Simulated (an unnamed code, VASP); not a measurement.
# InSb in two plane-wave programs, part 2 of 2

One calculation is typed for both programs; each brings its own data sets and cutoff. How far apart do they land?

VASP 6.6.1 and the unnamed code.

So far. Step 2 (unnamed code: single point, LDA): The run ends at a pressure of -0.53 GPa. Step 3 (VASP: single point, LDA): The run ends at a pressure of -0.46 GPa.

## (7) VASP: band structure, LDA

Level of this step: LDA; plane waves and PAW (In_d, Sb) (VASP).

The same cell, functional (in two slightly different forms), mesh and smearing now go to VASP, with its own data sets and cutoff.

INCAR

```
SYSTEM = InSb
PREC = Accurate
ENCUT = 400
EDIFF = 1E-06
NELM = 100
ISMEAR = -1
SIGMA = 0.05
LREAL = .FALSE.
ALGO = Normal
GGA = CA
NBANDS = 21
LORBIT = 11
LWAVE = .FALSE.
LCHARG = .FALSE.
KPAR = 2
```

POSCAR

```
InSb
1.0
    0.0210990000      3.2442820000      3.2776840000
    3.1772460000     -0.0290620000      3.3278450000
    3.1450830000      3.2622800000      0.0031000000
In Sb
1 1
Direct
    0.0000000000      0.0000000000      0.0000000000
    0.2500000000      0.2500000000      0.2500000000
```

KPOINTS

```
Automatic mesh
0
Gamma
10 10 10
0 0 0
```

KPOINTS_OPT

```
Line mode
16
Line-mode
Reciprocal
  0.00000000   0.50000000   0.00000000 X
  0.00000000   0.00000000   0.00000000 GAMMA

  0.00000000   0.00000000   0.00000000 GAMMA
 -0.50000000  -0.50000000  -0.50000000 Y

 -0.50000000   0.00000000  -0.50000000 L
  0.00000000   0.00000000   0.00000000 GAMMA

  0.00000000   0.00000000   0.00000000 GAMMA
  0.00000000   0.00000000   0.50000000 Z

  0.00000000   0.50000000   0.50000000 N
  0.00000000   0.00000000   0.00000000 GAMMA

  0.00000000   0.00000000   0.00000000 GAMMA
 -0.50000000  -0.50000000   0.00000000 M

 -0.50000000   0.00000000   0.00000000 R
  0.00000000   0.00000000   0.00000000 GAMMA
```

Potentials, in the order of the species: In_d and Sb (LDA family, release 64).

Command:

```
$ mpirun -np 2 vasp_std
```

Numbers of over 12 decimals in the logs are rounded to 6 here.

The log of the run:

```text
[... set-up lines as in an earlier step ...]
 entering main loop
       N       E                     dE             d eps       ncg     rms          rms(c)
DAV:   1     0.119250689446E+03    0.11925E+03   -0.64295E+03 21347   0.704E+02
DAV:   2     0.142647540264E+01   -0.11782E+03   -0.11157E+03 22137   0.225E+02
DAV:   3    -0.805830490613E+01   -0.94848E+01   -0.94149E+01 26316   0.653E+01
DAV:   4    -0.834467491035E+01   -0.28637E+00   -0.28619E+00 25267   0.120E+01
[...]
DAV:  10    -0.820259909397E+01    0.38422E-05   -0.37134E-05 25905   0.369E-02    0.366E-02
DAV:  11    -0.820260173777E+01   -0.26438E-05   -0.64482E-06 25823   0.298E-02    0.296E-02
DAV:  12    -0.820260130624E+01    0.43154E-06   -0.67712E-07 19469   0.452E-03
   1 F= -.82026013E+01 E0= -.82024583E+01  d E =-.285963E-03
 Start KPOINTS_OPT (optional k-point list driver)
k-point batch [1-112\112]
       N       E                     dE             ncg
DAV:   1     0.165157468206E+05   -0.20960E+05     4750
DAV:   2     0.294851383758E+04   -0.13567E+05     5008
DAV:   3     0.184222640291E+04   -0.11063E+04     5613
DAV:   4     0.180786549192E+04   -0.34361E+02     5544
DAV:   5     0.180591158467E+04   -0.19539E+01     7275
DAV:   6     0.180588848001E+04   -0.23105E-01     5635
DAV:   7     0.180588756343E+04   -0.91658E-03     7337
DAV:   8     0.180588755530E+04   -0.81303E-05     4291
DAV:   9     0.180588755459E+04   -0.71256E-06     3922
```

From OUTCAR (step 7):

```text
  Total        0.0968161     -0.3104987     -0.4560042      0.0572876      0.2825924     -0.3313760
  in kB        2.2822065     -7.3192635    -10.7492069      1.3504168      6.6614393     -7.8113944
  external PRESSURE =      -5.2620880 kB  Pullay stress =       0.0000000 kB

 POSITION                                       TOTAL-FORCE (eV/Angst)
 -----------------------------------------------------------------------------------
      0.00000      0.00000      0.00000        -0.102406      0.118385     -0.014986
      1.58586      1.61938      1.65216         0.102406     -0.118385      0.014986
 -----------------------------------------------------------------------------------
    total drift:                                0.000464     -0.000471      0.000161

  FREE ENERGIE OF THE ION-ELECTRON SYSTEM (eV)
  ---------------------------------------------------
  free  energy   TOTEN  =        -8.2026013062 eV

  energy  without entropy=       -8.2023153428  energy(sigma->0) =       -8.20245832

[... 3 further parts left out ...]
[key lines of the parts left out:]
E-fermi :   5.0016
```

The run ends at a pressure of -0.53 GPa, with forces up to 0.16 eV/Å.

## (8) Side by side

Compared:

```
                     quantity  unnamed  VASP  difference
               pressure (GPa)   -0.59  -0.53       -0.06
gap over the path points (eV)   0.057  0.057       0.000
```

Forces (eV/Å; atoms numbered as in POSCAR):

```
atom        unnamed x, y, z           VASP x, y, z
 In1  -0.100, 0.116, -0.015  -0.102, 0.118, -0.015
 Sb2   0.100, -0.116, 0.015   0.102, -0.118, 0.015
```

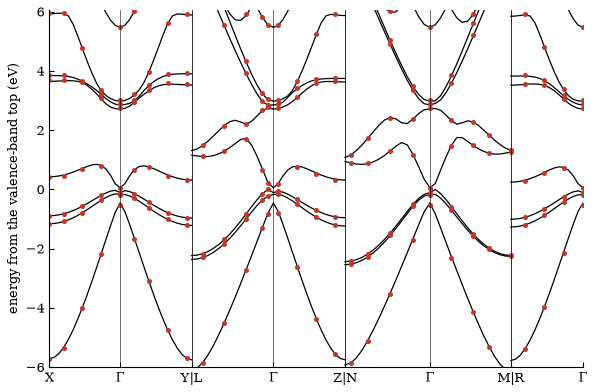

Bands from VASP (lines) and levels from the unnamed code (dots). Dots without a line are higher empty bands that the VASP plot leaves out.

Levels at points of the path, from each program's valence-band top (eV; 4 filled, then empty):

```
k (reciprocal lattice)                                  unnamed                                     VASP
     0.000 0.500 0.000   -9.58 -5.72 -1.15 -0.88 0.41 3.68 3.88   -9.55 -5.72 -1.16 -0.89 0.43 3.65 3.84
     0.000 0.400 0.000   -9.77 -5.34 -1.08 -0.82 0.47 3.70 3.86   -9.73 -5.34 -1.09 -0.82 0.48 3.67 3.83
     0.000 0.267 0.000  -10.29 -4.00 -0.78 -0.56 0.69 3.63 3.67  -10.26 -3.99 -0.79 -0.57 0.71 3.60 3.65
     0.000 0.133 0.000  -10.72 -2.19 -0.36 -0.20 0.78 3.07 3.23  -10.69 -2.17 -0.36 -0.20 0.81 3.05 3.21
     0.000 0.000 0.000  -10.87 -0.52 -0.17 -0.11 0.06 2.73 2.88  -10.85 -0.46 -0.17 -0.11 0.06 2.71 2.85
  -0.100 -0.100 -0.100  -10.78 -1.68 -0.30 -0.14 0.64 2.96 3.01  -10.76 -1.65 -0.30 -0.14 0.66 2.94 2.99
  -0.200 -0.200 -0.200  -10.52 -3.10 -0.62 -0.43 0.74 3.35 3.52  -10.49 -3.08 -0.62 -0.43 0.76 3.33 3.50
  -0.333 -0.333 -0.333   -9.98 -4.76 -1.01 -0.78 0.47 3.58 3.89   -9.95 -4.75 -1.01 -0.79 0.49 3.55 3.86
  -0.467 -0.467 -0.467   -9.53 -5.71 -1.20 -0.95 0.30 3.56 3.93   -9.50 -5.71 -1.21 -0.96 0.32 3.53 3.90
   -0.433 0.000 -0.433   -9.09 -5.86 -2.29 -2.16 1.12 1.49 7.25   -9.05 -5.85 -2.30 -2.17 1.11 1.48 7.21
```

The forces differ by 1.7 meV/Å r.m.s., which is 1.9 % of the r.m.s. force of 0.09 eV/Å (both taken over all components). Among the levels compared (up to four filled and three empty ones at each point), filled levels agree within 57 meV and empty ones within 47 meV. The unnamed code's pressure holds a Pulay correction of 0.03 GPa; VASP's holds none.

## (9) What came out

```yaml
difference_in_pressure_single_point_lda: -0.064 GPa
difference_in_gap_over_the_path_points_band_structure_lda: -3.0e-4 eV
```

What this shows: The difference in pressure is -0.064 GPa (single point, LDA), within the 1 GPa picked in this series as the mark of a large difference. For single point, LDA: no further run halves the difference in pressure; only the unnamed code's side was varied. The all-electron run, which needs no data set, lies 0.050 GPa from VASP and 0.014 GPa from the unnamed code's PAW result, so it sides with the unnamed code. How closely two codes agree says nothing of how well the functional describes the real material.

[Lines on the potential files, build, host, timing and source positions are cut from VASP's logs without a mark.]

[Logs are printed without paths, hosts, clocks, repeated set-up lines and the standing remarks that a program may print on its own settings, such as how far it seeks lower states.]

[Hosts, paths, dates, database ids (printed as entryN), source tags and the programs' standing remarks are cut or masked in the printed files.]
